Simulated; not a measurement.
Ga23CuN24: single-point calculation (part 1 of 3)

- system: Ga23CuN24 (defect cell, 48 atoms in the cell)
- method: DFT, PBE, dispersion d3bj, plane waves, PAW, spin-polarised

The structure derives from a Materials Project entry.

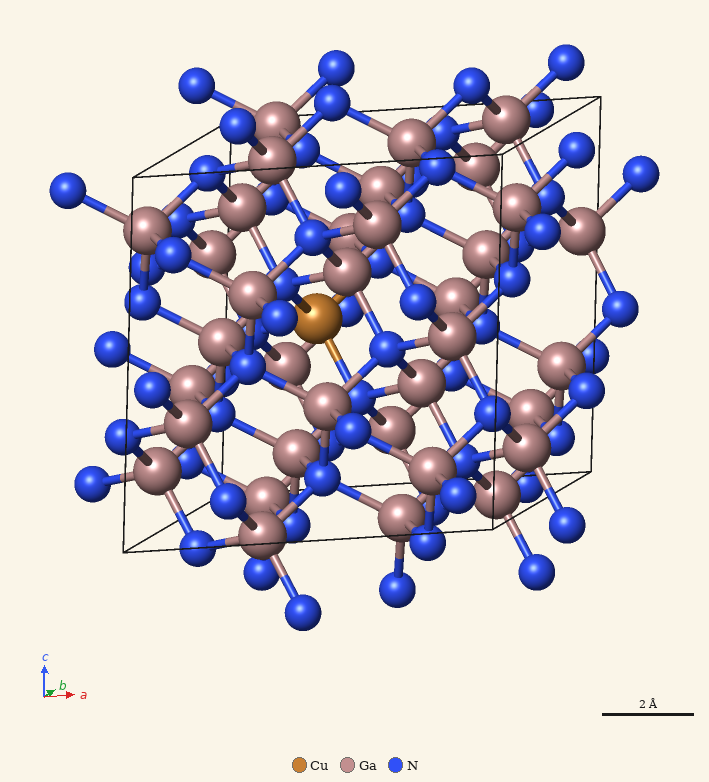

**Figure 1.** The input geometry (ball-and-stick view of the cell of the calculation, seen slightly off an axis; bonded neighbours outside the cell are drawn too). An atom can appear more than once, as a periodic image.

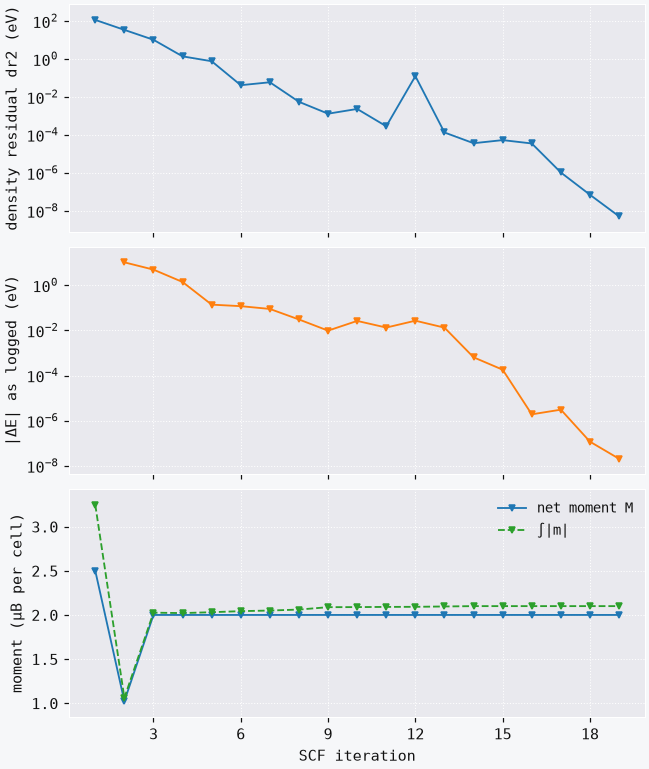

**Figure 2.** Convergence of the self-consistent field: density residual dr2, size of the energy change and magnetic moment against the SCF iteration. The residual comes down, with one marked jump up, by a factor of about 400, at step 12. The net moment goes from 2.5 to 2.0 μB per cell, with excursions between 1.0 and 2.5 on the way.

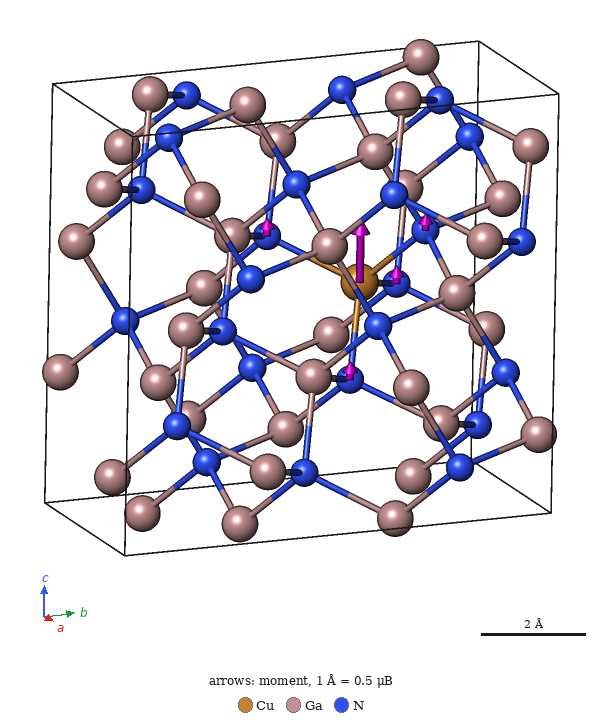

**Figure 3.** Magnetic moments of the sites as pink arrows (ball-and-stick view of the cell of the calculation, seen slightly off an axis); small moments hardly show. The run is collinear, so the axis drawn is arbitrary. Site moments: Cu1 (0.64 μB); N37, N39, N40 (0.19 μB); N25 (0.17 μB). They are counted near the atoms and needn't add up to the moment of the cell. Atoms are counted from 1 in the order of the input.

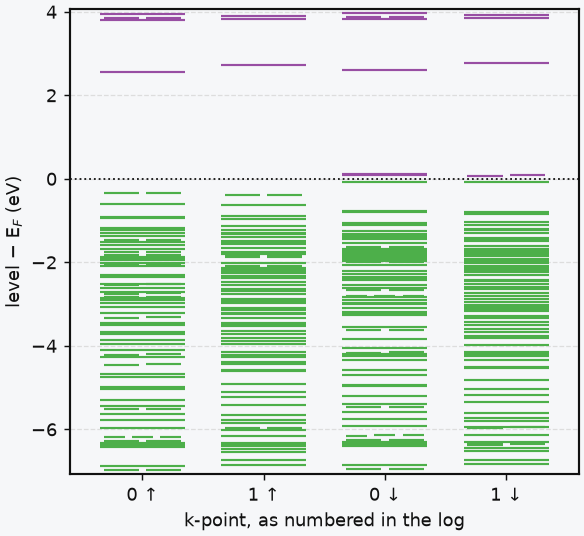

**Figure 4.** Kohn–Sham levels near the Fermi level (dotted) at the few k-points that the log prints; levels within 0.02 eV of each other stand side by side. Among these points the highest filled and lowest empty levels are 0.16 eV apart, which is the gap on the mesh.

These pictures come from the run below.

The input:
```yaml
crystal:
  lattice:
    - [-3.2183708174, 5.5743817732, 5.2431684262]
    - [-3.2183708173, -5.5743817732, 5.2431684262]
    - [6.4367416346, 1.0e-10, 5.2431684262]
  atoms:
    - { symbol: Cu, position: [0.3336671647, 0.667000498, 0.5003338314], spin: 4.0 }
    - { symbol: Ga, position: [0.6660075291, 0.4998150295, 0.3335680072] }
    - { symbol: Ga, position: [1.0008055164, 0.8325062371, 0.6665513286] }
    - { symbol: Ga, position: [0.1664816962, 0.5002346739, 0.8326741957] }
    - { symbol: Ga, position: [0.4991729038, 0.8332179952, 0.1674721831] }
    - { symbol: Ga, position: [0.1669013406, 0.9993408624, 0.3331483629] }
    - { symbol: Ga, position: [0.4998846619, 0.3341388497, 0.6658395704] }
    - { symbol: Ga, position: [0.8329775158, 0.6660289875, 0.9998296765] }
    - { symbol: Ga, position: [0.8331630098, 0.1663108491, 0.4993623208] }
    - { symbol: Ga, position: [0.3326956541, 0.1664963432, 0.9996441824] }
    - { symbol: Ga, position: [0.6662674659, 0.9996007993, 0.8329341326] }
    - { symbol: Ga, position: [0.999613922, 0.3329472553, 0.1662805886] }
    - { symbol: Ga, position: [0.6664234236, 0.8326466268, 0.4996568169] }
    - { symbol: Ga, position: [1.0002773792, 0.666097603, 0.3330637729] }
    - { symbol: Ga, position: [0.3329901503, 0.9997567569, 0.6659799601] }
    - { symbol: Ga, position: [0.4993132934, 0.6663234836, 0.8330900903] }
    - { symbol: Ga, position: [0.8331219825, 0.9992825336, 0.1662422504] }
    - { symbol: Ga, position: [0.4996954338, 0.16619376, 0.333163741] }
    - { symbol: Ga, position: [0.8328604267, 0.4998304077, 0.6663621005] }
    - { symbol: Ga, position: [0.1664970743, 0.8330287672, 0.9995270933] }
    - { symbol: Ga, position: [0.1663971062, 0.3336107125, 0.4994309364] }
    - { symbol: Ga, position: [0.6659492003, 0.3329089171, 0.9997886491] }
    - { symbol: Ga, position: [0.9995755837, 0.1664553158, 0.832615867] }
    - { symbol: Ga, position: [0.3327642697, 0.4997304396, 0.1669440459] }
    - { symbol: "N", position: [0.4614704737, 0.794803807, 0.6281371404] }
    - { symbol: "N", position: [0.7921547135, 0.6250262644, 0.4585450057] }
    - { symbol: "N", position: [0.1253568405, 0.9588061666, 0.792028889] }
    - { symbol: "N", position: [0.2916929311, 0.6252116724, 0.9588213801] }
    - { symbol: "N", position: [0.6254728333, 0.9586955556, 0.2920235071] }
    - { symbol: "N", position: [0.291878339, 0.1254880468, 0.4583595977] }
    - { symbol: "N", position: [0.6253622223, 0.4586901738, 0.7921394999] }
    - { symbol: "N", position: [0.9586757516, 0.7917184212, 0.124984549] }
    - { symbol: "N", position: [0.9583178824, 0.2920090849, 0.6250517545] }
    - { symbol: "N", position: [0.4583850878, 0.2916512157, 0.1253424182] }
    - { symbol: "N", position: [0.7918806335, 0.1252139668, 0.9585473001] }
    - { symbol: "N", position: [0.1248144004, 0.4581477338, 0.2914810671] }
    - { symbol: "N", position: [0.4605033942, 0.6243962547, 0.2886484894] }
    - { symbol: "N", position: [0.7918145174, 0.4582039714, 0.1252002587] }
    - { symbol: "N", position: [0.1219818227, 0.7938367275, 0.457729588] }
    - { symbol: "N", position: [0.2910629213, 0.455315156, 0.6271700608] }
    - { symbol: "N", position: [0.6253566314, 0.7919672375, 0.9592015386] }
    - { symbol: "N", position: [0.291861898, 0.9587643652, 0.1251156305] }
    - { symbol: "N", position: [0.6254310319, 0.2917822972, 0.4585285647] }
    - { symbol: "N", position: [0.9584489638, 0.6251952314, 0.7920976986] }
    - { symbol: "N", position: [0.958533592, 0.1251478507, 0.2915373048] }
    - { symbol: "N", position: [0.4586339042, 0.1258682053, 0.7920232981] }
    - { symbol: "N", position: [0.7925348719, 0.9586899648, 0.6253005709] }
    - { symbol: "N", position: [0.1248706381, 0.2918669253, 0.958481184] }
  host:
    lattice:
      - [3.2183708173, 0.0, 0.0]
      - [-1.6091854087, 2.7871908866, 0.0]
      - [0.0, 0.0, 5.2431684262]
    atoms:
      - { symbol: Ga, position: [0.6666666667, 0.3333333333, 0.4991348648] }
      - { symbol: Ga, position: [0.3333333333, 0.6666666667, 0.9991348648] }
      - { symbol: "N", position: [0.6666666667, 0.3333333333, 0.8758651352] }
      - { symbol: "N", position: [0.3333333333, 0.6666666667, 0.3758651352] }
basis:
  ecutwfc: 420
  xc_grid: 2
kpoints:
  mp_grid: { grid: [2, 2, 2], shift: [0.5, 0.5, 0.5] }
hamiltonian:
  xc: pbe
  dispersion: d3bj
scf:
  occupations: { method: gaussian, width: 0.01 }
output:
  forces: true
  eigenvalues: true
magnetization:
  spin_polarized: true
```

Command:
```bash
dft run input.yaml --threads 4 --pin off --max-ram 10240MiB --backend cpu --events-out ev --progress --plain --runs-dir out
```

Log:
```
Engine: dft, aarch64-unknown-linux-gnu
Pseudopotentials: kind: paw
Pseudopotential: Cu, paw, valence charge 19, recommended cutoff 420 eV (normal), Cu.paw
Pseudopotential: Ga, paw, valence charge 13, recommended cutoff 420 eV (normal), Ga.paw
Pseudopotential: N, paw, valence charge 5, recommended cutoff 420 eV (normal), N.paw
Functional definition: PBE
  parameter kappa = 0.804
  parameter beta = 0.06672455060314922
  exchange = pbe_x(kappa = kappa, mu = beta*pi^2/3)
  correlation = pbe_c(beta = beta)
Crystal: 48 atoms, lattice volume = 564.388 Å³
Basis set: ecut = 420 eV, 11057 PW (Γ), exchange–correlation on 120×120×120 points (8 copies of the dense FFT grid, shifted against one another)
Bands: 269, of which v1, the nominal top of the filled ones, is band 219 counted from 1 (218 counted from 0)
Symmetry: 3 space group operations
Space group: R3 (ITA 146), of the structure as read, at distance tolerance 8.3e-5 Å
Magnetic group: BNS 146.10 (UNI 1240), of the structure as read, at distance tolerance 8.3e-5 Å
k-points: 2 of 8 (time reversal used)
Non-local potential: Cu, projectors of the file, l = 0: 3, l = 1: 2, l = 2: 3, l = 3: 1
Non-local potential: Ga, projectors of the file, l = 0: 2, l = 1: 2, l = 2: 3, l = 3: 1
Non-local potential: N, projectors of the file, l = 0: 2, l = 1: 2, l = 2: 1
PAW form: soft (Blöchl's): semilocal exchange-correlation on the pseudo side does not see the compensation charge
PAW one-centre angular grid: Cu, 590 points (default); XC on 64 Gauss nodes
PAW one-centre angular grid: Ga, 590 points (default); XC on 64 Gauss nodes
PAW one-centre angular grid: N, 110 points (default); XC on 64 Gauss nodes
Initial density: superposition of atomic densities (chi_scale 0.1, normalization cell, long waves kept (reshape's long-wave potential 0.01 eV rms))
Starting moments: Σ|m| = 4 μB on 1 of 48 sites
Initial wavefunctions: pseudopotential atomic-orbital guess
Functional: x = pbe(κ = 0.804, μ = 0.2195149727645171), c = pbe(β = 0.06672455060314922)
```

Timing: a run of the calculation behind this (48 atoms in its input) took 72 s (wall time) on 4 threads of Arm Neoverse V1, with a peak memory of 3.1 GiB. The machine was shared, so the time is rough. The program was a development build.
